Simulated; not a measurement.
**Run report: ZrSe2, elastic-constant calculation (part 1 of 2)**

System: ZrSe2 (P-3m1, 3 atoms in the cell).
Method: DFT, r2SCAN, PAW with the program's default frozen-core files, scalar-relativistic; elastic constants from stresses of strained cells, no spin polarisation.

The structure derives from an entry of the Crystallography Open Database. It belongs to a series of runs on one base structure; here: ions clamped, PAW files. Figures and captions count atoms from 1; the log counts them from 0 in places.

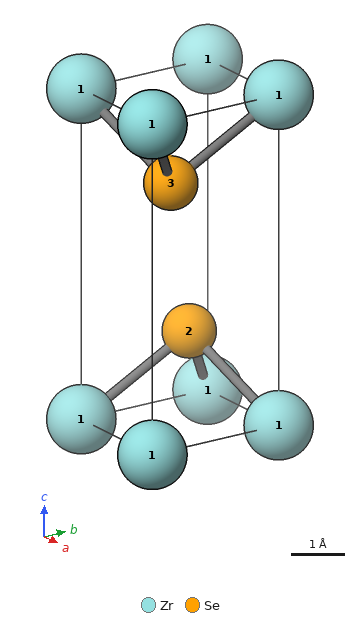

**Figure 1.** The structure as given in the input (ball-and-stick view of the cell of the calculation, seen slightly off an axis; atoms are numbered from 1 in the order of the input). Near neighbours in the crystal (not all of them lie inside the picture): Zr has 6 Se at 2.70 Å; Se has 3 Zr at 2.70 Å.

**Summary**

```csv
quantity,value
outcome,converged
space group (tolerance 0.01 Å),P-3m1 (164)
electrons treated,44
free energy,−15156.0181 eV
Fermi energy,7.798 eV
gap on the k-point mesh,0.76 eV
pressure,0.02 GPa
largest force (length of the vector),0.003 eV/Å
hardware,"2 threads of Arm Neoverse V1, 24 GiB of memory available, shared host"
wall time,67 s (CPU time 2.2 min)
peak memory,0.69 GiB
```

**The input**
```yaml
crystal:
  lattice:
    - [3.80921683493, 0.0, 0.0]
    - [-1.90460841747, 3.29887854757, 0.0]
    - [0.0, 0.0, 6.41606923131]
  atoms:
    - { symbol: Zr, position: [0.0, 0.0, 0.0] }
    - { symbol: Se, position: [0.333333333333, 0.666666666667, 0.243486303406] }
    - { symbol: Se, position: [0.666666666667, 0.333333333333, 0.756513696594] }
kpoints:
  mp_grid: { grid: [8, 8, 4] }
scf:
  occupations: { method: fixed }
hamiltonian:
  xc: r2scan
  pseudopotentials: { kind: paw }
elastic:
  mode: clamped_ion
  stencil: two_point
  amplitude: 0.003
```

Run as:
```bash
dft run input.yaml --threads 2 --pin off --max-ram 5120MiB --backend cpu --events-out ev --progress --plain --runs-dir out
```

**Output**
```
Engine: dft, aarch64-unknown-linux-gnu
Pseudopotentials: kind: paw
Pseudopotential: Zr, paw, valence charge 12, recommended cutoff 500 eV (meta_gga), Zr.paw
Pseudopotential: Se, paw, valence charge 16, recommended cutoff 500 eV (meta_gga), Se.paw
Functional definition: r2SCAN
  parameter k0 = 0.174
  parameter k1 = 0.065
  parameter a1 = 4.9479
  exchange = r2scan_x(k0 = k0, k1 = k1, a1 = a1)
  correlation = r2scan_c
Crystal: 3 atoms, lattice volume = 80.625 Å³
Basis set: ecut = 500 eV, 2033 PW (Γ), exchange–correlation on 120×120×192 points (64 copies of the dense FFT grid, shifted against one another)
Bands: 27, of which v1, the nominal top of the filled ones, is band 22 counted from 1 (21 counted from 0)
Symmetry: 12 space group operations
Space group: P-3m1 (ITA 164), of the structure as read, at distance tolerance 4.3e-5 Å
k-points: 35 of 256
Non-local potential: Zr, projectors of the file, l = 0: 3, l = 1: 2, l = 2: 2, l = 3: 2
Non-local potential: Se, projectors of the file, l = 0: 2, l = 1: 2, l = 2: 3, l = 3: 1
PAW form: soft (Blöchl's): semilocal exchange-correlation on the pseudo side does not see the compensation charge
PAW frozen core: Zr, regenerated for the run's functional (the file was generated under x = pbe(κ = 0.804, μ = 0.2195149727645171), c = pbe(β = 0.06672455060314922))
PAW frozen core: Se, regenerated for the run's functional (the file was generated under x = pbe(κ = 0.804, μ = 0.2195149727645171), c = pbe(β = 0.06672455060314922))
PAW one-centre angular grid: Zr, 590 points (default); XC on 160 Gauss nodes
PAW one-centre angular grid: Se, 590 points (default); XC on 160 Gauss nodes
Initial density: superposition of atomic densities (neutral atoms: chi_scale 0, normalization atom), corrected by the library's trained network
Initial wavefunctions: pseudopotential atomic-orbital guess
Functional: x = r2scan, c = r2scan; τ floored in thin density (d = 2e-4 eV/Å³)
SCF iter   1: F=—  HF=-15156.031531 eV  |F-HF|=—  |Δ(HF+E_count)|=         —  Δρ=1.00e-2  dr2=2.43e-1  dr2_τ=2.29e-2  ethr=1.77e-3  ⟨swp⟩=4.2  Hψ=3112  notcnv=0  defer=72
preconditioner: auto → Resta (q_TF=auto, 2.466 Å⁻¹)  ε∞=4.8  [insulator: Δε(μ)=0.969 eV  Ē_g=8.512 eV  n_scr=22 (ndim 8)  ℏωp=16.5 eV  f_vac=0.107  ε∞_Penn≈4.8]
SCF iter   2: F=—  HF=-15156.015501 eV  |F-HF|=—  |Δ(HF+E_count)|=   1.60e-2  Δρ=2.95e-3  dr2=6.42e-3  dr2_τ=4.81e-3  ethr=5.51e-4  ⟨swp⟩=2.4  Hψ=1487  notcnv=0  defer=102
SCF iter   3: F=—  HF=-15156.017527 eV  |F-HF|=—  |Δ(HF+E_count)|=   2.03e-3  Δρ=1.59e-3  dr2=1.53e-3  dr2_τ=8.84e-5  ethr=1.46e-5  ⟨swp⟩=2.1  Hψ=1751  notcnv=0  defer=104
SCF iter   4: F=—  HF=-15156.018034 eV  |F-HF|=—  |Δ(HF+E_count)|=   5.07e-4  Δρ=4.96e-4  dr2=1.45e-4  dr2_τ=7.87e-6  ethr=3.48e-6  ⟨swp⟩=2.1  Hψ=1253  notcnv=0  defer=105
SCF iter   5: F=—  HF=-15156.018093 eV  |F-HF|=—  |Δ(HF+E_count)|=   5.86e-5  Δρ=1.04e-4  dr2=1.18e-5  dr2_τ=6.05e-7  ethr=3.29e-7  ⟨swp⟩=3.0  Hψ=1749  notcnv=0  defer=57
SCF iter   6: F=—  HF=-15156.018099 eV  |F-HF|=—  |Δ(HF+E_count)|=   5.86e-6  Δρ=2.46e-5  dr2=4.65e-7  dr2_τ=3.27e-8  ethr=2.68e-8  ⟨swp⟩=2.0  Hψ=1190  notcnv=0  defer=35
SCF iter   7: F=—  HF=-15156.018099 eV  |F-HF|=—  |Δ(HF+E_count)|=   1.85e-7  Δρ=4.52e-6  dr2=4.59e-8  dr2_τ=2.31e-9  ethr=1.06e-9  ⟨swp⟩=2.5  Hψ=1682  notcnv=0  defer=35
SCF iter   8: F=—  HF=-15156.018099 eV  |F-HF|=—  |Δ(HF+E_count)|=   9.93e-9  Δρ=1.08e-6  dr2=1.02e-9  dr2_τ=2.53e-11  ethr=1.04e-10  ⟨swp⟩=2.1  Hψ=1245  notcnv=0  defer=35
SCF iter   9: F=—  HF=-15156.018099 eV  |F-HF|=—  |Δ(HF+E_count)|=   1.02e-9  Δρ=2.34e-7  dr2=5.98e-11  dr2_τ=1.51e-12  ethr=2.31e-12  ⟨swp⟩=3.0  Hψ=1644  notcnv=0  defer=35
SCF iter  10: F=—  HF=-15156.018099 eV  |F-HF|=—  |Δ(HF+E_count)|=  4.00e-11  Δρ=4.76e-8  dr2=2.75e-12  dr2_τ=1.53e-13  ethr=1.36e-13 (applied; sched 1.00e-12)  ⟨swp⟩=2.0  Hψ=1212  notcnv=0  defer=35
SCF iter  11: F=-15156.018099 eV  HF=-15156.018099 eV  |F-HF|=5.46e-12  |Δ(HF+E_count)|=  3.64e-12  Δρ=8.39e-9  dr2=7.95e-14  dr2_τ=6.90e-15  ethr=1.00e-12  ⟨swp⟩=8.2  Hψ=5051  notcnv=0
SCF 1 converged in 11 iterations: F = -15156.018099 eV  dr2 = 7.95e-14
  greatest PAW one-centre occupation: 1.000 electrons in one spin orbital (limit 2), on the Se atom at site 2 (counted from 0), in its partial waves of l = 2
Initial density: handed on by an earlier stage of this run
Initial wavefunctions: those handed on with the density
iter 1 solved again at ethr=1.00e-12 eV; its pass at ethr=3.10e-3 eV (dr2=8.92e-14 eV) is discarded
SCF iter   1: F=—  HF=-15156.018099 eV  |F-HF|=—  |Δ(HF+E_count)|=         —  Δρ=8.38e-9  dr2=8.01e-14  dr2_τ=6.86e-15  ethr=1.00e-12  ⟨swp⟩=1.0  Hψ=3169  notcnv=0
preconditioner: auto → Resta (q_TF=auto, 2.466 Å⁻¹)  ε∞=5.0  [insulator: Δε(μ)=0.760 eV  Ē_g=8.272 eV  n_scr=22 (ndim 8)  ℏωp=16.5 eV  f_vac=0.109  ε∞_Penn≈5.0]
SCF iter   2: F=-15156.018099 eV  HF=-15156.018099 eV  |F-HF|=3.64e-12  |Δ(HF+E_count)|=    0.00e0  Δρ=5.81e-9  dr2=4.10e-14  dr2_τ=6.47e-16  ethr=1.00e-12  ⟨swp⟩=5.0  Hψ=3488  notcnv=0
SCF 2 converged in 2 iterations: F = -15156.018099 eV  dr2 = 4.10e-14
Crystal: 3 atoms, lattice volume = 80.383 Å³
Symmetry: 4 space group operations
k-points: 78 of 256
iter 1 solved again at ethr=1.25e-6 eV; its pass at ethr=3.10e-3 eV (dr2=5.50e-4 eV) is discarded
SCF iter   1: F=—  HF=-15156.017540 eV  |F-HF|=—  |Δ(HF+E_count)|=         —  Δρ=4.07e-4  dr2=5.50e-4  dr2_τ=2.02e-4  ethr=1.25e-6  ⟨swp⟩=2.0  Hψ=8088  notcnv=0  defer=234
preconditioner: auto → Resta (q_TF=auto, 2.468 Å⁻¹)  ε∞=5.0  [insulator: Δε(μ)=0.726 eV  Ē_g=8.286 eV  n_scr=22 (ndim 8)  ℏωp=16.6 eV  f_vac=0.108  ε∞_Penn≈5.0]
SCF iter   2: F=—  HF=-15156.017708 eV  |F-HF|=—  |Δ(HF+E_count)|=   1.68e-4  Δρ=1.53e-4  dr2=2.83e-5  dr2_τ=8.40e-6  ethr=1.25e-6  ⟨swp⟩=2.0  Hψ=2652  notcnv=0  defer=234
SCF iter   3: F=—  HF=-15156.017704 eV  |F-HF|=—  |Δ(HF+E_count)|=   3.67e-6  Δρ=7.75e-5  dr2=8.72e-6  dr2_τ=2.37e-7  ethr=6.44e-8  ⟨swp⟩=2.0  Hψ=2648  notcnv=0  defer=81
SCF iter   4: F=—  HF=-15156.017703 eV  |F-HF|=—  |Δ(HF+E_count)|=   1.39e-6  Δρ=2.24e-5  dr2=6.70e-7  dr2_τ=1.35e-8  ethr=1.98e-8  ⟨swp⟩=2.3  Hψ=3001  notcnv=0  defer=81
SCF iter   5: F=—  HF=-15156.017703 eV  |F-HF|=—  |Δ(HF+E_count)|=   7.33e-8  Δρ=1.01e-5  dr2=1.09e-7  dr2_τ=2.31e-9  ethr=1.52e-9  ⟨swp⟩=2.0  Hψ=3668  notcnv=0  defer=81
SCF iter   6: F=—  HF=-15156.017703 eV  |F-HF|=—  |Δ(HF+E_count)|=   4.79e-8  Δρ=2.23e-6  dr2=4.11e-9  dr2_τ=3.61e-10  ethr=2.48e-10  ⟨swp⟩=2.0  Hψ=2694  notcnv=0  defer=81
SCF iter   7: F=—  HF=-15156.017703 eV  |F-HF|=—  |Δ(HF+E_count)|=   3.36e-9  Δρ=4.12e-7  dr2=1.91e-10  dr2_τ=1.86e-11  ethr=9.35e-12  ⟨swp⟩=2.0  Hψ=3324  notcnv=0  defer=81
SCF iter   8: F=—  HF=-15156.017703 eV  |F-HF|=—  |Δ(HF+E_count)|=  1.69e-10  Δρ=1.17e-7  dr2=1.38e-11  dr2_τ=7.44e-13  ethr=4.34e-13 (applied; sched 1.00e-12)  ⟨swp⟩=2.7  Hψ=3354  notcnv=0  defer=81
SCF iter   9: F=—  HF=-15156.017703 eV  |F-HF|=—  |Δ(HF+E_count)|=  1.27e-11  Δρ=2.51e-8  dr2=7.50e-13  dr2_τ=2.54e-14  ethr=3.13e-14 (applied; sched 1.00e-12)  ⟨swp⟩=2.0  Hψ=2652  notcnv=0  defer=81
SCF iter  10: F=-15156.017703 eV  HF=-15156.017703 eV  |F-HF|=5.46e-12  |Δ(HF+E_count)|=  5.46e-12  Δρ=6.80e-9  dr2=5.48e-14  dr2_τ=1.26e-15  ethr=1.00e-12  ⟨swp⟩=4.5  Hψ=7609  notcnv=0
SCF 3 converged in 10 iterations: F = -15156.017703 eV  dr2 = 5.48e-14
Crystal: 3 atoms, lattice volume = 80.867 Å³
Basis set: ecut = 500 eV, 2041 PW (Γ), exchange–correlation on 120×120×192 points (64 copies of the dense FFT grid, shifted against one another)
iter 1 solved again at ethr=1.58e-10 eV; its pass at ethr=3.10e-3 eV (dr2=6.94e-8 eV) is discarded
SCF iter   1: F=—  HF=-15156.017834 eV  |F-HF|=—  |Δ(HF+E_count)|=         —  Δρ=2.41e-5  dr2=6.81e-8  dr2_τ=1.30e-8  ethr=1.58e-10  ⟨swp⟩=2.3  Hψ=8885  notcnv=0  defer=90
preconditioner: auto → Resta (q_TF=auto, 2.465 Å⁻¹)  ε∞=5.0  [insulator: Δε(μ)=0.762 eV  Ē_g=8.260 eV  n_scr=22 (ndim 8)  ℏωp=16.5 eV  f_vac=0.110  ε∞_Penn≈5.0]
SCF iter   2: F=—  HF=-15156.017837 eV  |F-HF|=—  |Δ(HF+E_count)|=   3.82e-6  Δρ=1.20e-5  dr2=4.22e-9  dr2_τ=3.54e-8  ethr=1.55e-10  ⟨swp⟩=2.0  Hψ=2731  notcnv=0  defer=90
SCF iter   3: F=—  HF=-15156.017838 eV  |F-HF|=—  |Δ(HF+E_count)|=   4.08e-7  Δρ=5.61e-6  dr2=1.03e-9  dr2_τ=7.46e-9  ethr=9.59e-12  ⟨swp⟩=2.0  Hψ=2652  notcnv=0  defer=90
SCF iter   4: F=—  HF=-15156.017838 eV  |F-HF|=—  |Δ(HF+E_count)|=   1.16e-7  Δρ=2.79e-7  dr2=4.19e-11  dr2_τ=1.08e-11  ethr=2.34e-12  ⟨swp⟩=2.3  Hψ=3008  notcnv=0  defer=90
SCF iter   5: F=—  HF=-15156.017838 eV  |F-HF|=—  |Δ(HF+E_count)|=  1.36e-10  Δρ=1.84e-7  dr2=1.05e-11  dr2_τ=5.92e-12  ethr=9.52e-14 (applied; sched 1.00e-12)  ⟨swp⟩=2.0  Hψ=3673  notcnv=0  defer=90
SCF iter   6: F=—  HF=-15156.017838 eV  |F-HF|=—  |Δ(HF+E_count)|=  6.91e-11  Δρ=2.01e-8  dr2=2.80e-13  dr2_τ=3.74e-14  ethr=2.38e-14 (applied; sched 1.00e-12)  ⟨swp⟩=2.0  Hψ=2652  notcnv=0  defer=90
SCF iter   7: F=-15156.017838 eV  HF=-15156.017838 eV  |F-HF|=3.64e-12  |Δ(HF+E_count)|=  3.64e-12  Δρ=3.67e-9  dr2=1.31e-14  dr2_τ=7.62e-16  ethr=1.00e-12  ⟨swp⟩=4.0  Hψ=7414  notcnv=0
SCF 4 converged in 7 iterations: F = -15156.017838 eV  dr2 = 1.31e-14
Basis set: ecut = 500 eV, 2021 PW (Γ), exchange–correlation on 120×120×192 points (64 copies of the dense FFT grid, shifted against one another)
iter 1 solved again at ethr=3.63e-7 eV; its pass at ethr=3.10e-3 eV (dr2=1.60e-4 eV) is discarded
SCF iter   1: F=—  HF=-15156.017642 eV  |F-HF|=—  |Δ(HF+E_count)|=         —  Δρ=2.46e-4  dr2=1.76e-4  dr2_τ=1.70e-4  ethr=3.63e-7  ⟨swp⟩=2.0  Hψ=3974  notcnv=0  defer=105
preconditioner: auto → Resta (q_TF=auto, 2.468 Å⁻¹)  ε∞=5.0  [insulator: Δε(μ)=0.764 eV  Ē_g=8.285 eV  n_scr=22 (ndim 8)  ℏωp=16.6 eV  f_vac=0.108  ε∞_Penn≈5.0]
SCF iter   2: F=—  HF=-15156.017866 eV  |F-HF|=—  |Δ(HF+E_count)|=   2.23e-4  Δρ=1.19e-4  dr2=1.19e-5  dr2_τ=3.16e-6  ethr=3.63e-7  ⟨swp⟩=2.0  Hψ=1311  notcnv=0  defer=105
SCF iter   3: F=—  HF=-15156.017867 eV  |F-HF|=—  |Δ(HF+E_count)|=   1.49e-6  Δρ=6.65e-5  dr2=4.12e-6  dr2_τ=1.33e-7  ethr=2.71e-8  ⟨swp⟩=2.0  Hψ=1160  notcnv=0  defer=35
SCF iter   4: F=—  HF=-15156.017868 eV  |F-HF|=—  |Δ(HF+E_count)|=   1.24e-6  Δρ=1.45e-5  dr2=2.65e-7  dr2_τ=6.92e-9  ethr=9.36e-9  ⟨swp⟩=2.1  Hψ=1223  notcnv=0  defer=35
SCF iter   5: F=—  HF=-15156.017868 eV  |F-HF|=—  |Δ(HF+E_count)|=   2.00e-8  Δρ=6.58e-6  dr2=3.58e-8  dr2_τ=8.90e-10  ethr=6.03e-10  ⟨swp⟩=2.0  Hψ=1645  notcnv=0  defer=35
SCF iter   6: F=—  HF=-15156.017868 eV  |F-HF|=—  |Δ(HF+E_count)|=   1.96e-8  Δρ=1.24e-6  dr2=1.27e-9  dr2_τ=1.03e-10  ethr=8.14e-11  ⟨swp⟩=2.0  Hψ=1190  notcnv=0  defer=35
SCF iter   7: F=—  HF=-15156.017868 eV  |F-HF|=—  |Δ(HF+E_count)|=   1.48e-9  Δρ=2.44e-7  dr2=7.95e-11  dr2_τ=2.96e-12  ethr=2.89e-12  ⟨swp⟩=2.0  Hψ=1666  notcnv=0  defer=35
SCF iter   8: F=—  HF=-15156.017868 eV  |F-HF|=—  |Δ(HF+E_count)|=  5.82e-11  Δρ=6.55e-8  dr2=4.71e-12  dr2_τ=1.68e-13  ethr=1.81e-13 (applied; sched 1.00e-12)  ⟨swp⟩=2.0  Hψ=1175  notcnv=0  defer=35
SCF iter   9: F=—  HF=-15156.017868 eV  |F-HF|=—  |Δ(HF+E_count)|=  1.09e-11  Δρ=1.27e-8  dr2=1.91e-13  dr2_τ=1.49e-14  ethr=1.07e-14 (applied; sched 1.00e-12)  ⟨swp⟩=2.1  Hψ=1212  notcnv=0  defer=35
SCF iter  10: F=-15156.017868 eV  HF=-15156.017868 eV  |F-HF|=0.00e0  |Δ(HF+E_count)|=  7.28e-12  Δρ=3.95e-9  dr2=1.83e-14  dr2_τ=3.02e-16  ethr=1.00e-12  ⟨swp⟩=4.0  Hψ=2953  notcnv=0
SCF 5 converged in 10 iterations: F = -15156.017868 eV  dr2 = 1.83e-14
iter 1 solved again at ethr=9.59e-11 eV; its pass at ethr=3.10e-3 eV (dr2=4.22e-8 eV) is discarded
```
